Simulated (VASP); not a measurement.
# ZrO2 with rev-vdW-DF2: from relaxation to properties, part 5 of 7

Wanted: the relaxed cell of ZrO2 and its properties. The start is a cell from a database of measured crystal structures.

VASP 6.6.1, plane waves and PAW; the level of theory is named at each step.

So far, gap on the k-mesh (eV): step 2 (relaxing cell and atoms (rev-vdW-DF2)) 3.63; step 5 (total and projected DOS (rev-vdW-DF2)) 3.60.

## (7) Optical spectrum (rev-vdW-DF2)

Level of this step: rev-vdW-DF2; plane waves and PAW (Zr_sv, O) (VASP).

LOPTICS sums transitions from filled to empty bands. The mesh is finer than in the run before. NBANDS is raised for it.

INCAR reads:

```
SYSTEM = ZrO2
PREC = Accurate
ENCUT = 520
EDIFF = 1E-06
NELM = 100
ISMEAR = 0
SIGMA = 0.05
LREAL = .FALSE.
ALGO = Normal
GGA = MK
AGGAC = 0
LUSE_VDW = .TRUE.
PARAM1 = 0.1234
PARAM2 = 0.711357
ZAB_VDW = -1.8867
LASPH = .TRUE.
NBANDS = 144
LORBIT = 11
LWAVE = .FALSE.
LCHARG = .FALSE.
KPAR = 8
LOPTICS = .TRUE.
NEDOS = 1500
CSHIFT = 0.1
```

POSCAR reads:

```
ZrO2
1.0
    5.1476340698      0.0000000000      0.0000288461
    0.0000000000      5.2481547154      0.0000000000
   -0.8545391911      0.0000000000      5.2461993768
Zr O
4 8
Direct
    0.2769356940      0.0419720662      0.2096683446
    0.7230643060      0.5419720662      0.2903316554
    0.7230643060      0.9580279338      0.7903316554
    0.2769356940      0.4580279338      0.7096683446
    0.0732571363      0.3413453752      0.3372350184
    0.9267428637      0.8413453752      0.1627649816
    0.9267428637      0.6586546248      0.6627649816
    0.0732571363      0.1586546248      0.8372350184
    0.4473210472      0.7582589404      0.4801142094
    0.5526789528      0.2582589404      0.0198857906
    0.5526789528      0.2417410596      0.5198857906
    0.4473210472      0.7417410596      0.9801142094
```

KPOINTS reads:

```
Automatic mesh
0
Gamma
8 8 8
0 0 0
```

Potentials, in the order of the species: Zr_sv and O (PBE family, release 64).

Command:

```sh
mpirun -np 8 vasp_std
```

What it wrote:

```text
[... set-up lines as in an earlier step ...]
 entering main loop
       N       E                     dE             d eps       ncg     rms          rms(c)
DAV:   1     0.901187714881E+03    0.90119E+03   -0.43663E+04 48960   0.679E+02
DAV:   2    -0.602900347024E+02   -0.96148E+03   -0.89786E+03 55000   0.248E+02
DAV:   3    -0.118549647482E+03   -0.58260E+02   -0.56405E+02 71176   0.537E+01
DAV:   4    -0.120581508045E+03   -0.20319E+01   -0.20165E+01 59312   0.831E+00
DAV:   5    -0.120612490031E+03   -0.30982E-01   -0.30978E-01 56992   0.116E+00    0.515E+01
DAV:   6    -0.967622304343E+02    0.23850E+02   -0.15509E+01 58312   0.209E+01    0.176E+01
DAV:   7    -0.965318796105E+02    0.23035E+00   -0.38292E+00 55400   0.494E+00    0.154E+01
DAV:   8    -0.967071364783E+02   -0.17526E+00   -0.17621E+00 54608   0.436E+00    0.157E+01
DAV:   9    -0.963598654292E+02    0.34727E+00   -0.42134E-01 53504   0.221E+00    0.110E+00
DAV:  10    -0.963570916304E+02    0.27738E-02   -0.27403E-02 55864   0.510E-01    0.770E-01
DAV:  11    -0.963569156175E+02    0.17601E-03   -0.34823E-03 54280   0.159E-01    0.684E-02
DAV:  12    -0.963569132470E+02    0.23705E-05   -0.46478E-05 58160   0.183E-02    0.404E-02
DAV:  13    -0.963569329942E+02   -0.19747E-04   -0.30967E-05 52624   0.135E-02    0.466E-03
DAV:  14    -0.963569329083E+02    0.85873E-07   -0.58754E-07 47088   0.254E-03
   1 F= -.96356933E+02 E0= -.96356933E+02  d E =-.266635E-14
 optical routines
 imaginary and real dielectric function
 recalculating local potential from charge density
 direction            1
 direction            2
 direction            3
```

The job ended after 4.5 min (8 MPI ranks of AMD EPYC 9R45, shared host; peak memory 33 GiB).

OUTCAR, selected parts (step 7):

```text
   k-points           NKPTS =    170   k-points in BZ     NKDIM =    170   number of bands    NBANDS=    144

   NELECT =      96.0000    total number of electrons

 E-fermi :   5.9046

 k-point     1 :       0.0000    0.0000    0.0000
  band No.  band energies     occupation
    ...
     44       4.8438      2.00000
     45       5.0089      2.00000
     46       5.2099      2.00000
     47       5.4798      2.00000
     48       5.6597      2.00000
     49       9.5752      0.00000
     50      10.0550      0.00000
     51      10.3069      0.00000
     52      10.5436      0.00000
     53      10.5917      0.00000
    ...

  Total        0.0330496      0.0056826      0.0448843      0.0000000      0.0000000     -0.0029277
  in kB        0.3736087      0.0642384      0.5073946      0.0000000      0.0000000     -0.0330965
  external PRESSURE =       0.3150806 kB  Pullay stress =       0.0000000 kB

 POSITION                                       TOTAL-FORCE (eV/Angst)
 -----------------------------------------------------------------------------------
      1.24639      0.22028      1.09997         0.003705      0.000975     -0.000539
      3.47397      2.84435      1.52316        -0.003705      0.000975      0.000539
      3.04670      5.02788      4.14626        -0.003705     -0.000975      0.000539
      0.81912      2.40380      3.72307         0.003705     -0.000975     -0.000539
      0.08892      1.79143      1.76920        -0.002610     -0.002514     -0.004373
      4.63144      4.41551      0.85392         0.002610     -0.002514      0.004373
      4.20417      3.45672      3.47702         0.002610      0.002514      0.004373
     -0.33835      0.83264      4.39230        -0.002610      0.002514     -0.004373
      1.89237      3.97946      2.51879         0.006418      0.001170      0.006490
      2.82800      1.35538      0.10434        -0.006418      0.001170     -0.006490
      2.40073      1.26869      2.72744        -0.006418     -0.001170     -0.006490
      1.46510      3.89277      5.14189         0.006418     -0.001170      0.006490
 -----------------------------------------------------------------------------------
    total drift:                               -0.000000      0.000000      0.000000

  FREE ENERGIE OF THE ION-ELECTRON SYSTEM (eV)
  ---------------------------------------------------
  free  energy   TOTEN  =       -96.3569329083 eV

  energy  without entropy=      -96.3569329083  energy(sigma->0) =      -96.35693291

Total vdW correction in eV:     14.8981402

Total vdW correction in eV:     14.8981402

 plasma frequency squared (from intraband transitions) (eV^2)
  --------------------------------------------------------------------------------------
       0.000       0.000       0.000
       0.000       0.000       0.000
       0.000       0.000       0.000

[... 9 parts as in an earlier step ...]

[... 7 further parts left out ...]
```

These are independent-particle spectra without excitons or local fields, and fine structure depends on the mesh and on CSHIFT.

This step gave:

```yaml
scf_cycles: 14
bands: 144
irreducible_k_points: 170
fermi_energy: 5.905 eV
pressure: 0.03151 GPa
```

Table of imaginary dielectric function by photon energy; read off at these points:

```csv
photon energy (eV),xx,yy,zz
0.0,0,0,0
2.0,0.0425,0.0458,0.0331
4.0,0.427,1.19,0.255
6.0,6.47,5.92,4.62
6.4,7.35,6.35,4.69
8.0,7.42,7.77,8.99
8.5,7.73,8.47,10.2
8.6,8.02,8.42,10.4
10.0,5.18,4.55,5.35
12.0,1.54,1.99,1.42
14.0,1.17,0.992,0.810
16.0,0.869,1.08,0.897
18.0,1.19,1.14,1.41
20.0,1.46,1.43,1.74
22.0,1.27,1.38,1.42
24.0,0.967,0.940,0.913
```

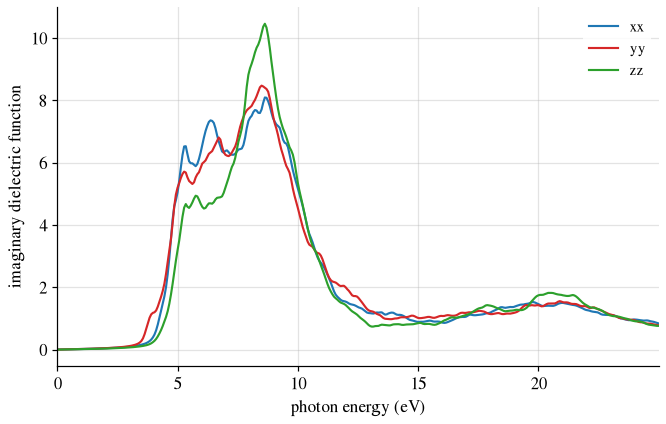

Imaginary dielectric function, plotted against photon energy.

The real dielectric function by photon energy:

```csv
photon energy (eV),xx,yy,zz
0.0,5.51,5.54,5.12
2.5,6.14,6.22,5.61
5.0,9.36,8.52,8.81
7.5,3.83,4.56,6.42
10.0,-2.06,-1.98,-2.74
12.5,-0.532,-0.686,-0.759
15.0,0.439,0.494,0.713
17.5,1.02,0.859,1.23
20.0,0.760,0.879,1.17
22.5,0.435,0.372,0.291
```

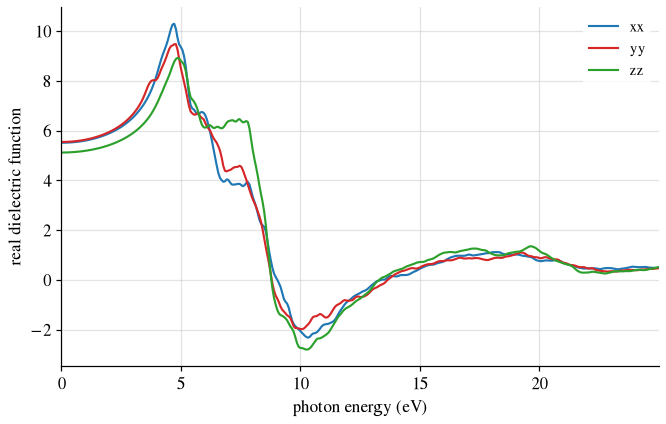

Real dielectric function, plotted against photon energy.

The mean of ε2 over directions passes 5 % of its top at 3.84 eV, against a least direct gap of 3.66 eV on this mesh, so absorption sets in close to the direct gap.

## (8) Core-level energies (rev-vdW-DF2)

Core levels shift with the potential at each site, so they tell like atoms on unlike sites apart.

INCAR: that of step 7 with these lines changed.

```diff
@@ -16,3 +16,3 @@
 LASPH = .TRUE.
-NBANDS = 144
+NBANDS = 60
 LORBIT = 11
@@ -21,4 +21,2 @@
 KPAR = 8
-LOPTICS = .TRUE.
-NEDOS = 1500
-CSHIFT = 0.1
+ICORELEVEL = 1
```

POSCAR is that of step 7.

KPOINTS reads:

```
Automatic mesh
0
Gamma
5 5 5
0 0 0
```

Command:

```sh
mpirun -np 8 vasp_std
```

What it wrote:

```text
[... set-up lines as in an earlier step ...]
 entering main loop
       N       E                     dE             d eps       ncg     rms          rms(c)
[... 14 cycles as in an earlier step ...]
DAV:  15    -0.963569873557E+02   -0.41248E-06   -0.16708E-06  3624   0.693E-03
   1 F= -.96356987E+02 E0= -.96356987E+02  d E =-.203297E-14
```

The job ended after 63 s (8 MPI ranks; peak memory 5.9 GiB; 8.2 min of CPU time).

OUTCAR, selected parts (step 8):

```text
   NELECT =      96.0000    total number of electrons

 the core state eigenenergies are
   1-  1s -17809.1033  2s  -2456.5180  2p  -2189.0082  3s   -391.7601  3p   -304.6438
       3d   -161.7608
   2-  1s -17809.1033  2s  -2456.5180  2p  -2189.0082  3s   -391.7601  3p   -304.6438
       3d   -161.7608
   3-  1s -17809.1033  2s  -2456.5180  2p  -2189.0082  3s   -391.7601  3p   -304.6438
       3d   -161.7608
   4-  1s -17809.1033  2s  -2456.5180  2p  -2189.0082  3s   -391.7601  3p   -304.6438
       3d   -161.7608
   5-  1s   -497.4846
   6-  1s   -497.4846
   7-  1s   -497.4846
   8-  1s   -497.4846
   9-  1s   -497.9069
  10-  1s   -497.9069
  11-  1s   -497.9069
  12-  1s   -497.9069

 E-fermi :   5.9118

 k-point     1 :       0.0000    0.0000    0.0000
  band No.  band energies     occupation
    ...
     44       4.8438      2.00000
     45       5.0088      2.00000
     46       5.2099      2.00000
     47       5.4798      2.00000
     48       5.6596      2.00000
     49       9.5753      0.00000
     50      10.0550      0.00000
     51      10.3069      0.00000
     52      10.5436      0.00000
     53      10.5917      0.00000
    ...

Total vdW correction in eV:     14.8982001

  Total        0.0302304      0.0035606      0.0425615      0.0000000      0.0000000     -0.0028007
  in kB        0.3417391      0.0402504      0.4811367      0.0000000      0.0000000     -0.0316604
  external PRESSURE =       0.2877088 kB  Pullay stress =       0.0000000 kB

 POSITION                                       TOTAL-FORCE (eV/Angst)
 -----------------------------------------------------------------------------------
      1.24639      0.22028      1.09997         0.003609      0.001118     -0.000783
      3.47397      2.84435      1.52316        -0.003609      0.001118      0.000783
      3.04670      5.02788      4.14626        -0.003609     -0.001118      0.000783
      0.81912      2.40380      3.72307         0.003609     -0.001118     -0.000783
      0.08892      1.79143      1.76920        -0.002640     -0.002483     -0.004342
      4.63144      4.41551      0.85392         0.002640     -0.002483      0.004342
      4.20417      3.45672      3.47702         0.002640      0.002483      0.004342
     -0.33835      0.83264      4.39230        -0.002640      0.002483     -0.004342
      1.89237      3.97946      2.51879         0.006412      0.001133      0.006479
      2.82800      1.35538      0.10434        -0.006412      0.001133     -0.006479
      2.40073      1.26869      2.72744        -0.006412     -0.001133     -0.006479
      1.46510      3.89277      5.14189         0.006412     -0.001133      0.006479
 -----------------------------------------------------------------------------------
    total drift:                               -0.000000      0.000000      0.000000

  FREE ENERGIE OF THE ION-ELECTRON SYSTEM (eV)
  ---------------------------------------------------
  free  energy   TOTEN  =       -96.3569873557 eV

  energy  without entropy=      -96.3569873557  energy(sigma->0) =      -96.35698736

Total vdW correction in eV:     14.8981604

[... 10 parts as in an earlier step ...]

[... 6 further parts left out ...]
```

These are scalar-relativistic Kohn-Sham levels of the ground state, with no core hole, so they are not binding energies.

Numbers from this step:

- SCF cycles: 15
- bands: 60
- irreducible k-points: 39
- free energy (TOTEN): -96.3570 eV
- Fermi energy: 5.912 eV
- pressure: 0.02877 GPa
- conduction bottom at k: 0.4, 0, 0.2
- least direct gap at k: 0.4, 0, 0.2
- gap on the k-mesh: 3.631 eV
- least direct gap on the k-mesh: 3.675 eV

Kohn-Sham core levels. Core levels, by row:

```csv
atom,shell,level below the valence-band top (eV)
Zr1,1s,17815
Zr1,2s,2462
Zr1,2p,2195
Zr1,3s,397.4
Zr1,3p,310.3
Zr1,3d,167.4
Zr2,1s,17815
Zr2,2s,2462
Zr2,2p,2195
Zr2,3s,397.4
Zr2,3p,310.3
Zr2,3d,167.4
Zr3,1s,17815
Zr3,2s,2462
Zr3,2p,2195
Zr3,3s,397.4
Zr3,3p,310.3
Zr3,3d,167.4
Zr4,1s,17815
Zr4,2s,2462
Zr4,2p,2195
Zr4,3s,397.4
Zr4,3p,310.3
Zr4,3d,167.4
O5,1s,503.1
O6,1s,503.1
O7,1s,503.1
O8,1s,503.1
O9,1s,503.6
O10,1s,503.6
O11,1s,503.6
O12,1s,503.6
```

The O 1s level differs by about 0.4 eV between unlike sites.

[end of part 5 of 7]

[Lines on the potential files, build, host, timing and source positions are cut from VASP's logs without a mark.]

[Logs are printed without paths, hosts, clocks, repeated set-up lines and the standing remarks that a program may print on its own settings, such as how far it seeks lower states.]

[Hosts, paths, dates, database ids (printed as entryN), source tags and the programs' standing remarks are cut or masked in the printed files.]

[A measured line is paired with the nearest computed mode of its activity, which favours agreement.]

[In band tables of VASP the shares of atoms and orbitals are scaled to a sum of 1 inside the atoms' spheres.]
